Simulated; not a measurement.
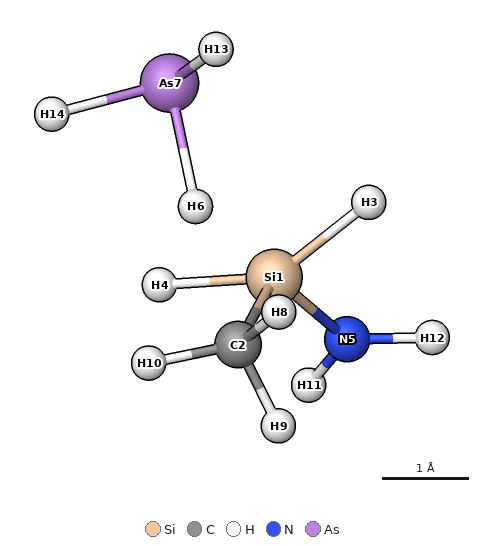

Fig. 1: The input geometry (ball-and-stick view, seen at a tilt; atoms are numbered from 1 in the order of the input). Bond lengths as drawn: As–H 1.51 to 1.60 Å, C–H 1.09 to 1.10 Å, C–Si 1.91 Å, H–N 1.00 Å, H–Si 1.49 Å and N–Si 1.72 Å.

**CH$_{10}$AsNSi: geometry relaxation (part 1 of 3)**

- system: CH$_{10}$AsNSi
- method: RKS PBE0-D4/def2-TZVP

The geometry is a transition state displaced along its imaginary mode. The reaction was set up to form Si1–As7 and C2–H6 and to break Si1–C2 and H6–As7 (atoms counted from 1 in the order of the input); sticks are drawn by distance alone. Figures and captions count atoms from 1; the log counts them from 0 in places.

### Output
```
Functional definition: PBE0
  name "PBE0"
  cite "Adamo & Barone, J. Chem. Phys. 110, 6158 (1999) doi:10.1063/1.478522"
  cite "Perdew, Burke & Ernzerhof, Phys. Rev. Lett. 77, 3865 (1996) doi:10.1103/PhysRevLett.77.3865"
  parent pbe
  parameter a = 0.25
  parameter kappa = 0.804
  parameter beta = 0.06672455060314922
  exchange = (1 - a)*pbe_x(kappa = kappa, mu = beta*pi^2/3) + a*exact_x
  correlation = pbe_c(beta = beta)
1466 factors; their error is unknown
mean field evaluation 1: about -71383.3071 eV, gradient 7.5e1 eV
mean field evaluation 2: about -71368.9792 eV, gradient 1.0e2 eV
mean field evaluation 4: about -71394.7127 eV, gradient 5.8e0 eV
mean field evaluation 8: about -71394.7834 eV, gradient 1.2e-1 eV
mean field evaluation 16: about -71395.0598 eV, gradient 4.0e-4 eV
mean field -71395.05976378 eV, -2623.7200530093 hartree, gradient 6.3e-5 eV, S^2 0.000000; 0 other end points of the search recorded, 0 dependent functions left out
the calculation of the forces begins
reference -71395.05979850 eV, -2623.7200542854 hartree; 35, 35 occupied and 172, 172 virtual orbitals, 1466 factors
relax step   1: F+E_penalty+E_count = -71395.33097211 eV  Δ(F+E_penalty+E_count) = +0.000e0 eV  max|allowed force component| = 1.213e0 eV/Å  Δτ_max = 0.0000 Å  (29 SCF iters, accepted)
these checks for a lower state are left out or cut short: starts, cluster_reference, orbital_swaps, neighbouring_geometries, increment
1466 factors; their error is unknown
mean field -71395.63957562 eV, -2623.7413607014 hartree, gradient 1.9e-5 eV, S^2 0.000000; 0 other end points of the search recorded, 0 dependent functions left out
the calculation of the forces begins
reference -71395.63961107 eV, -2623.7413620042 hartree; 35, 35 occupied and 172, 172 virtual orbitals, 1466 factors
relax step   2: F+E_penalty+E_count = -71395.90241337 eV  Δ(F+E_penalty+E_count) = -5.714e-1 eV  max|allowed force component| = 1.215e0 eV/Å  Δτ_max = 0.1970 Å  (29 SCF iters, accepted)
[... from here on the SCF iterations and repeated set-up lines of each step are left out, up to the last step ...]
relax step   3: F+E_penalty+E_count = -71396.50627637 eV  Δ(F+E_penalty+E_count) = -6.039e-1 eV  max|allowed force component| = 6.463e-1 eV/Å  Δτ_max = 0.1967 Å  (30 SCF iters, accepted)
relax step   4: F+E_penalty+E_count = -71396.62288151 eV  Δ(F+E_penalty+E_count) = -1.166e-1 eV  max|allowed force component| = 2.475e0 eV/Å  Δτ_max = 0.2000 Å  (30 SCF iters, accepted)
relax step   5: F+E_penalty+E_count = -71396.93132557 eV  Δ(F+E_penalty+E_count) = -3.084e-1 eV  max|allowed force component| = 3.393e-1 eV/Å  Δτ_max = 0.1945 Å  (29 SCF iters, accepted)
relax step   6: F+E_penalty+E_count = -71396.99922029 eV  Δ(F+E_penalty+E_count) = -6.789e-2 eV  max|allowed force component| = 2.007e-1 eV/Å  Δτ_max = 0.1999 Å  (29 SCF iters, accepted)
relax step   7: F+E_penalty+E_count = -71397.02414543 eV  Δ(F+E_penalty+E_count) = -2.493e-2 eV  max|allowed force component| = 1.785e-1 eV/Å  Δτ_max = 0.2000 Å  (29 SCF iters, accepted)
relax step   8: F+E_penalty+E_count = -71397.02254543 eV  Δ(F+E_penalty+E_count) = +1.600e-3 eV  max|allowed force component| = 5.789e-1 eV/Å  Δτ_max = 0.0608 Å  (29 SCF iters, rejected (line search))
relax step   9: F+E_penalty+E_count = -71397.02900691 eV  Δ(F+E_penalty+E_count) = -4.861e-3 eV  max|allowed force component| = 3.664e-2 eV/Å  Δτ_max = 0.0296 Å  (30 SCF iters, accepted)
relax step  10: F+E_penalty+E_count = -71397.03535366 eV  Δ(F+E_penalty+E_count) = -6.347e-3 eV  max|allowed force component| = 1.162e-1 eV/Å  Δτ_max = 0.0999 Å  (30 SCF iters, accepted)
relax step  11: F+E_penalty+E_count = -71397.03631478 eV  Δ(F+E_penalty+E_count) = -9.611e-4 eV  max|allowed force component| = 8.888e-2 eV/Å  Δτ_max = 0.0272 Å  (31 SCF iters, accepted)
relax step  12: F+E_penalty+E_count = -71397.03648921 eV  Δ(F+E_penalty+E_count) = -1.744e-4 eV  max|allowed force component| = 2.272e-2 eV/Å  Δτ_max = 0.0277 Å  (31 SCF iters, accepted)
relax step  13: F+E_penalty+E_count = -71397.03670340 eV  Δ(F+E_penalty+E_count) = -2.142e-4 eV  max|allowed force component| = 3.842e-2 eV/Å  Δτ_max = 0.0186 Å  (32 SCF iters, accepted)
relax step  14: F+E_penalty+E_count = -71397.03679271 eV  Δ(F+E_penalty+E_count) = -8.931e-5 eV  max|allowed force component| = 7.894e-3 eV/Å  Δτ_max = 0.0056 Å  (32 SCF iters, accepted)
relax step  15: F+E_penalty+E_count = -71397.03690002 eV  Δ(F+E_penalty+E_count) = -1.073e-4 eV  max|allowed force component| = 2.277e-2 eV/Å  Δτ_max = 0.0191 Å  (31 SCF iters, accepted)
relax step  16: F+E_penalty+E_count = -71397.03704994 eV  Δ(F+E_penalty+E_count) = -1.499e-4 eV  max|allowed force component| = 2.585e-2 eV/Å  Δτ_max = 0.0500 Å  (30 SCF iters, accepted)
relax step  17: F+E_penalty+E_count = -71397.03713366 eV  Δ(F+E_penalty+E_count) = -8.373e-5 eV  max|allowed force component| = 2.650e-2 eV/Å  Δτ_max = 0.0170 Å  (31 SCF iters, accepted)
relax step  18: F+E_penalty+E_count = -71397.03729921 eV  Δ(F+E_penalty+E_count) = -1.655e-4 eV  max|allowed force component| = 3.063e-2 eV/Å  Δτ_max = 0.0337 Å  (29 SCF iters, accepted)
relax step  19: F+E_penalty+E_count = -71397.03755619 eV  Δ(F+E_penalty+E_count) = -2.570e-4 eV  max|allowed force component| = 7.314e-2 eV/Å  Δτ_max = 0.0668 Å  (29 SCF iters, accepted)
relax step  20: F+E_penalty+E_count = -71397.03812041 eV  Δ(F+E_penalty+E_count) = -5.642e-4 eV  max|allowed force component| = 8.814e-2 eV/Å  Δτ_max = 0.0336 Å  (30 SCF iters, accepted)
relax step  21: F+E_penalty+E_count = -71397.02901988 eV  Δ(F+E_penalty+E_count) = +9.101e-3 eV  max|allowed force component| = 5.521e-1 eV/Å  Δτ_max = 0.1952 Å  (28 SCF iters, rejected (line search))
relax step  22: F+E_penalty+E_count = -71397.04375294 eV  Δ(F+E_penalty+E_count) = -5.633e-3 eV  max|allowed force component| = 7.671e-2 eV/Å  Δτ_max = 0.0976 Å  (30 SCF iters, accepted)
relax step  23: F+E_penalty+E_count = -71397.04803773 eV  Δ(F+E_penalty+E_count) = -4.285e-3 eV  max|allowed force component| = 2.266e-1 eV/Å  Δτ_max = 0.0975 Å  (30 SCF iters, accepted)
relax step  24: F+E_penalty+E_count = -71397.05191530 eV  Δ(F+E_penalty+E_count) = -3.878e-3 eV  max|allowed force component| = 4.590e-1 eV/Å  Δτ_max = 0.1462 Å  (28 SCF iters, accepted)
relax step  25: F+E_penalty+E_count = -71397.06518000 eV  Δ(F+E_penalty+E_count) = -1.326e-2 eV  max|allowed force component| = 2.885e-1 eV/Å  Δτ_max = 0.0703 Å  (30 SCF iters, accepted)
relax step  26: F+E_penalty+E_count = -71397.08312949 eV  Δ(F+E_penalty+E_count) = -1.795e-2 eV  max|allowed force component| = 2.042e-1 eV/Å  Δτ_max = 0.2000 Å  (28 SCF iters, accepted)
relax step  27: F+E_penalty+E_count = -71397.08473613 eV  Δ(F+E_penalty+E_count) = -1.607e-3 eV  max|allowed force component| = 2.527e-1 eV/Å  Δτ_max = 0.2000 Å  (29 SCF iters, accepted)
relax step  28: F+E_penalty+E_count = -71397.09928407 eV  Δ(F+E_penalty+E_count) = -1.455e-2 eV  max|allowed force component| = 5.139e-2 eV/Å  Δτ_max = 0.1564 Å  (30 SCF iters, accepted)
relax step  29: F+E_penalty+E_count = -71397.10032805 eV  Δ(F+E_penalty+E_count) = -1.044e-3 eV  max|allowed force component| = 3.842e-2 eV/Å  Δτ_max = 0.0372 Å  (31 SCF iters, accepted)
relax step  30: F+E_penalty+E_count = -71397.10192001 eV  Δ(F+E_penalty+E_count) = -1.592e-3 eV  max|allowed force component| = 1.027e-1 eV/Å  Δτ_max = 0.1966 Å  (28 SCF iters, accepted)
relax step  31: F+E_penalty+E_count = -71397.10262136 eV  Δ(F+E_penalty+E_count) = -7.013e-4 eV  max|allowed force component| = 8.877e-2 eV/Å  Δτ_max = 0.0311 Å  (32 SCF iters, accepted)
relax step  32: F+E_penalty+E_count = -71397.10364720 eV  Δ(F+E_penalty+E_count) = -1.026e-3 eV  max|allowed force component| = 6.119e-2 eV/Å  Δτ_max = 0.1180 Å  (30 SCF iters, accepted)
relax step  33: F+E_penalty+E_count = -71397.10448773 eV  Δ(F+E_penalty+E_count) = -8.405e-4 eV  max|allowed force component| = 8.791e-3 eV/Å  Δτ_max = 0.0466 Å  (30 SCF iters, accepted)
relax step  34: F+E_penalty+E_count = -71397.09925578 eV  Δ(F+E_penalty+E_count) = +5.232e-3 eV  max|allowed force component| = 3.890e-1 eV/Å  Δτ_max = 0.1981 Å  (29 SCF iters, rejected (line search))
relax step  35: F+E_penalty+E_count = -71397.10386373 eV  Δ(F+E_penalty+E_count) = +6.240e-4 eV  max|allowed force component| = 5.878e-2 eV/Å  Δτ_max = 0.0391 Å  (30 SCF iters, rejected (line search))
relax step  36: F+E_penalty+E_count = -71397.10476153 eV  Δ(F+E_penalty+E_count) = -2.738e-4 eV  max|allowed force component| = 6.623e-3 eV/Å  Δτ_max = 0.0188 Å  (31 SCF iters, accepted)
relax step  37: F+E_penalty+E_count = -71397.10571985 eV  Δ(F+E_penalty+E_count) = -9.583e-4 eV  max|allowed force component| = 7.945e-2 eV/Å  Δτ_max = 0.0977 Å  (30 SCF iters, accepted)
relax step  38: F+E_penalty+E_count = -71397.10608843 eV  Δ(F+E_penalty+E_count) = -3.686e-4 eV  max|allowed force component| = 1.404e-1 eV/Å  Δτ_max = 0.0654 Å  (30 SCF iters, accepted)
relax step  39: F+E_penalty+E_count = -71397.10679641 eV  Δ(F+E_penalty+E_count) = -7.080e-4 eV  max|allowed force component| = 1.262e-1 eV/Å  Δτ_max = 0.0461 Å  (31 SCF iters, accepted)
relax step  40: F+E_penalty+E_count = -71397.10842767 eV  Δ(F+E_penalty+E_count) = -1.631e-3 eV  max|allowed force component| = 8.832e-2 eV/Å  Δτ_max = 0.1180 Å  (29 SCF iters, accepted)
relax step  41: F+E_penalty+E_count = -71397.10772027 eV  Δ(F+E_penalty+E_count) = +7.074e-4 eV  max|allowed force component| = 2.628e-1 eV/Å  Δτ_max = 0.1855 Å  (28 SCF iters, rejected (line search))
relax step  42: F+E_penalty+E_count = -71397.10978097 eV  Δ(F+E_penalty+E_count) = -1.353e-3 eV  max|allowed force component| = 9.062e-2 eV/Å  Δτ_max = 0.0907 Å  (30 SCF iters, accepted)
relax step  43: F+E_penalty+E_count = -71397.11023888 eV  Δ(F+E_penalty+E_count) = -4.579e-4 eV  max|allowed force component| = 1.322e-1 eV/Å  Δτ_max = 0.0975 Å  (30 SCF iters, accepted)
relax step  44: F+E_penalty+E_count = -71397.11103042 eV  Δ(F+E_penalty+E_count) = -7.915e-4 eV  max|allowed force component| = 1.053e-1 eV/Å  Δτ_max = 0.0250 Å  (31 SCF iters, accepted)
relax step  45: F+E_penalty+E_count = -71397.11016012 eV  Δ(F+E_penalty+E_count) = +8.703e-4 eV  max|allowed force component| = 7.542e-2 eV/Å  Δτ_max = 0.0337 Å  (31 SCF iters, rejected (line search))
relax step  46: F+E_penalty+E_count = -71397.11160437 eV  Δ(F+E_penalty+E_count) = -5.739e-4 eV  max|allowed force component| = 1.128e-2 eV/Å  Δτ_max = 0.0162 Å  (31 SCF iters, accepted)
relax step  47: F+E_penalty+E_count = -71397.11185885 eV  Δ(F+E_penalty+E_count) = -2.545e-4 eV  max|allowed force component| = 1.317e-2 eV/Å  Δτ_max = 0.0333 Å  (30 SCF iters, accepted)
relax step  48: F+E_penalty+E_count = -71397.11195763 eV  Δ(F+E_penalty+E_count) = -9.879e-5 eV  max|allowed force component| = 7.276e-2 eV/Å  Δτ_max = 0.1096 Å  (29 SCF iters, accepted)
relax step  49: F+E_penalty+E_count = -71397.11225332 eV  Δ(F+E_penalty+E_count) = -2.957e-4 eV  max|allowed force component| = 2.009e-2 eV/Å  Δτ_max = 0.0296 Å  (31 SCF iters, accepted)
relax step  50: F+E_penalty+E_count = -71397.11235854 eV  Δ(F+E_penalty+E_count) = -1.052e-4 eV  max|allowed force component| = 1.910e-2 eV/Å  Δτ_max = 0.0204 Å  (31 SCF iters, accepted)
relax step  51: F+E_penalty+E_count = -71397.11255493 eV  Δ(F+E_penalty+E_count) = -1.964e-4 eV  max|allowed force component| = 1.590e-2 eV/Å  Δτ_max = 0.0475 Å  (30 SCF iters, accepted)
relax step  52: F+E_penalty+E_count = -71397.11227089 eV  Δ(F+E_penalty+E_count) = +2.840e-4 eV  max|allowed force component| = 1.003e-1 eV/Å  Δτ_max = 0.0973 Å  (27 SCF iters, rejected (line search))
relax step  53: F+E_penalty+E_count = -71397.11274886 eV  Δ(F+E_penalty+E_count) = -1.939e-4 eV  max|allowed force component| = 3.710e-2 eV/Å  Δτ_max = 0.0481 Å  (29 SCF iters, accepted)
relax step  54: F+E_penalty+E_count = -71397.11280676 eV  Δ(F+E_penalty+E_count) = -5.790e-5 eV  max|allowed force component| = 5.637e-2 eV/Å  Δτ_max = 0.0444 Å  (30 SCF iters, accepted)
relax step  55: F+E_penalty+E_count = -71397.11297671 eV  Δ(F+E_penalty+E_count) = -1.699e-4 eV  max|allowed force component| = 6.225e-2 eV/Å  Δτ_max = 0.0109 Å  (32 SCF iters, accepted)
relax step  56: F+E_penalty+E_count = -71397.11323511 eV  Δ(F+E_penalty+E_count) = -2.584e-4 eV  max|allowed force component| = 2.215e-2 eV/Å  Δτ_max = 0.0234 Å  (31 SCF iters, accepted)
relax step  57: F+E_penalty+E_count = -71397.11364522 eV  Δ(F+E_penalty+E_count) = -4.101e-4 eV  max|allowed force component| = 3.102e-2 eV/Å  Δτ_max = 0.0741 Å  (30 SCF iters, accepted)
relax step  58: F+E_penalty+E_count = -71397.11331316 eV  Δ(F+E_penalty+E_count) = +3.321e-4 eV  max|allowed force component| = 1.492e-1 eV/Å  Δτ_max = 0.1068 Å  (29 SCF iters, rejected (line search))
relax step  59: F+E_penalty+E_count = -71397.11394850 eV  Δ(F+E_penalty+E_count) = -3.033e-4 eV  max|allowed force component| = 4.429e-2 eV/Å  Δτ_max = 0.0522 Å  (30 SCF iters, accepted)
relax step  60: F+E_penalty+E_count = -71397.11391261 eV  Δ(F+E_penalty+E_count) = +3.589e-5 eV  max|allowed force component| = 1.314e-1 eV/Å  Δτ_max = 0.0862 Å  (30 SCF iters, rejected (line search))
relax step  61: F+E_penalty+E_count = -71397.11425477 eV  Δ(F+E_penalty+E_count) = -3.063e-4 eV  max|allowed force component| = 2.942e-2 eV/Å  Δτ_max = 0.0421 Å  (30 SCF iters, accepted)
relax step  62: F+E_penalty+E_count = -71397.11452887 eV  Δ(F+E_penalty+E_count) = -2.741e-4 eV  max|allowed force component| = 6.750e-2 eV/Å  Δτ_max = 0.0486 Å  (30 SCF iters, accepted)
relax step  63: F+E_penalty+E_count = -71397.11477017 eV  Δ(F+E_penalty+E_count) = -2.413e-4 eV  max|allowed force component| = 1.162e-1 eV/Å  Δτ_max = 0.0730 Å  (30 SCF iters, accepted)
relax step  64: F+E_penalty+E_count = -71397.11512782 eV  Δ(F+E_penalty+E_count) = -3.576e-4 eV  max|allowed force component| = 8.821e-2 eV/Å  Δτ_max = 0.0085 Å  (32 SCF iters, accepted)
relax step  65: F+E_penalty+E_count = -71397.11566870 eV  Δ(F+E_penalty+E_count) = -5.409e-4 eV  max|allowed force component| = 1.075e-2 eV/Å  Δτ_max = 0.0383 Å  (30 SCF iters, accepted)
relax step  66: F+E_penalty+E_count = -71397.11636308 eV  Δ(F+E_penalty+E_count) = -6.944e-4 eV  max|allowed force component| = 9.162e-2 eV/Å  Δτ_max = 0.1028 Å  (27 SCF iters, accepted)
relax step  67: F+E_penalty+E_count = -71397.11528553 eV  Δ(F+E_penalty+E_count) = +1.078e-3 eV  max|allowed force component| = 2.319e-1 eV/Å  Δτ_max = 0.1234 Å  (28 SCF iters, rejected (line search))
relax step  68: F+E_penalty+E_count = -71397.11667971 eV  Δ(F+E_penalty+E_count) = -3.166e-4 eV  max|allowed force component| = 4.583e-2 eV/Å  Δτ_max = 0.0167 Å  (31 SCF iters, accepted)
relax step  69: F+E_penalty+E_count = -71397.11731439 eV  Δ(F+E_penalty+E_count) = -6.347e-4 eV  max|allowed force component| = 3.461e-2 eV/Å  Δτ_max = 0.0717 Å  (30 SCF iters, accepted)
relax step  70: F+E_penalty+E_count = -71397.11603601 eV  Δ(F+E_penalty+E_count) = +1.278e-3 eV  max|allowed force component| = 2.886e-1 eV/Å  Δτ_max = 0.1473 Å  (28 SCF iters, rejected (line search))
relax step  71: F+E_penalty+E_count = -71397.11789659 eV  Δ(F+E_penalty+E_count) = -5.822e-4 eV  max|allowed force component| = 5.281e-2 eV/Å  Δτ_max = 0.0724 Å  (30 SCF iters, accepted)
relax step  72: F+E_penalty+E_count = -71397.11780847 eV  Δ(F+E_penalty+E_count) = +8.812e-5 eV  max|allowed force component| = 1.223e-1 eV/Å  Δτ_max = 0.0734 Å  (29 SCF iters, rejected (line search))
relax step  73: F+E_penalty+E_count = -71397.11832708 eV  Δ(F+E_penalty+E_count) = -4.305e-4 eV  max|allowed force component| = 4.236e-2 eV/Å  Δτ_max = 0.0359 Å  (29 SCF iters, accepted)
relax step  74: F+E_penalty+E_count = -71397.11857741 eV  Δ(F+E_penalty+E_count) = -2.503e-4 eV  max|allowed force component| = 2.319e-2 eV/Å  Δτ_max = 0.0359 Å  (28 SCF iters, accepted)
relax step  75: F+E_penalty+E_count = -71397.11884270 eV  Δ(F+E_penalty+E_count) = -2.653e-4 eV  max|allowed force component| = 6.928e-2 eV/Å  Δτ_max = 0.0545 Å  (29 SCF iters, accepted)
relax step  76: F+E_penalty+E_count = -71397.11897148 eV  Δ(F+E_penalty+E_count) = -1.288e-4 eV  max|allowed force component| = 5.032e-2 eV/Å  Δτ_max = 0.0049 Å  (31 SCF iters, accepted)
relax step  77: F+E_penalty+E_count = -71397.11920803 eV  Δ(F+E_penalty+E_count) = -2.365e-4 eV  max|allowed force component| = 1.306e-2 eV/Å  Δτ_max = 0.0390 Å  (30 SCF iters, accepted)
relax step  78: F+E_penalty+E_count = -71397.11931355 eV  Δ(F+E_penalty+E_count) = -1.055e-4 eV  max|allowed force component| = 2.979e-2 eV/Å  Δτ_max = 0.0558 Å  (29 SCF iters, accepted)
relax step  79: F+E_penalty+E_count = -71397.11936810 eV  Δ(F+E_penalty+E_count) = -5.455e-5 eV  max|allowed force component| = 2.244e-2 eV/Å  Δτ_max = 0.0345 Å  (30 SCF iters, accepted)
relax step  80: F+E_penalty+E_count = -71397.11940222 eV  Δ(F+E_penalty+E_count) = -3.412e-5 eV  max|allowed force component| = 4.312e-3 eV/Å  Δτ_max = 0.0058 Å  (31 SCF iters, accepted)
relax step  81: F+E_penalty+E_count = -71397.11941232 eV  Δ(F+E_penalty+E_count) = -1.010e-5 eV  max|allowed force component| = 3.009e-3 eV/Å  Δτ_max = 0.0048 Å  (31 SCF iters, accepted)
relax step  82: F+E_penalty+E_count = -71397.11942189 eV  Δ(F+E_penalty+E_count) = -9.568e-6 eV  max|allowed force component| = 3.924e-3 eV/Å  Δτ_max = 0.0106 Å  (31 SCF iters, accepted)
these checks for a lower state are left out or cut short: starts, cluster_reference, orbital_swaps, neighbouring_geometries, increment
1466 factors; their error is unknown
mean field -71396.90023355 eV, -2623.7876890258 hartree, gradient 1.7e-5 eV, S^2 0.000000; 0 other end points of the search recorded, 0 dependent functions left out
the calculation of the forces begins
reference -71396.90027141 eV, -2623.7876904171 hartree; 35, 35 occupied and 172, 172 virtual orbitals, 1466 factors
relax step  83: F+E_penalty+E_count = -71397.11942744 eV  Δ(F+E_penalty+E_count) = -5.558e-6 eV  max|allowed force component| = 4.271e-3 eV/Å  Δτ_max = 0.0108 Å  (31 SCF iters, accepted)
1466 factors; their error is unknown
mean field evaluation 608: about -71396.6205 eV, gradient 3.2e-2 eV
```

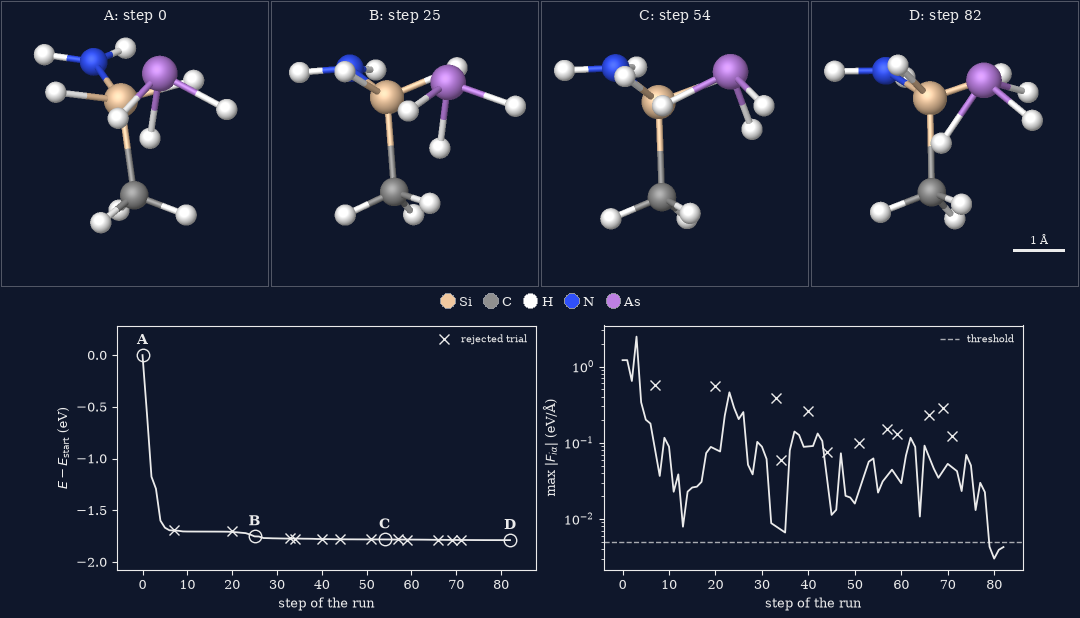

Fig. 2: Frames of the relaxation (ball-and-stick view, seen at an oblique angle) above the curves, on which the letters mark them (the first geometry is step 0 here and step 1 in the log).

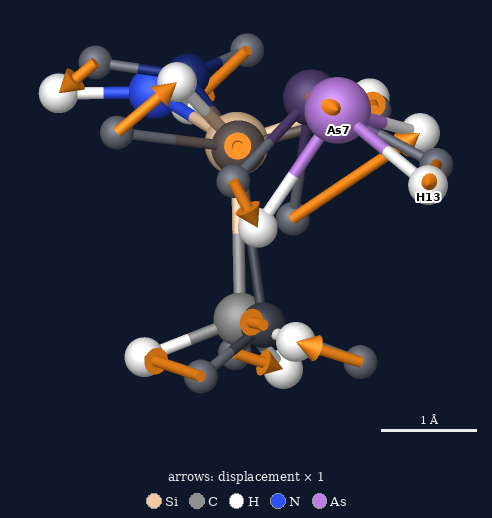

Fig. 3: Start (faint) and end (solid) with the displacements as orange arrows, at true length (ball-and-stick view, seen at an oblique angle). The two geometries are laid on each other by the best rigid fit. The largest move after the best rigid fit is that of H6, 1.78 Å. Largest moves by element: H 1.78 Å, As 1.07 Å, N 0.53 Å, C 0.50 Å, Si 0.42 Å. Distances before and after: H6–As7 1.603 → 1.521 Å, Si1–C2 1.910 → 1.871 Å, C2–H10 1.103 → 1.093 Å, As7–H13 1.515 → 1.523 Å. Among the angles that change: H3–Si1–H4 147.2° → 109.6°, Si1–C2–H9 94.7° → 111.0°, H6–As7–H13 80.1° → 92.0°. Over 82 geometry steps the energy falls by 1.788 eV. Largest force component: 1.2 eV/Å at the start, 0.0043 eV/Å at the end. The line search rejected the trial steps at points 7, 20, 33, 34, 40, 44, 51, 57 and more (counted from 0) and went back. (Atoms are counted from 1 in the order of the input.)

Timing: the PBE0-D4/def2-TZVP run behind this (14 atoms in its input) took 3.4 min of wall time on 8 threads of Arm Neoverse V1. The command was `dft run in.yaml --threads 8 --pin off --events-out ev --progress --plain --max-ram 19148MiB`. The host was shared with other jobs. The program was a development build.
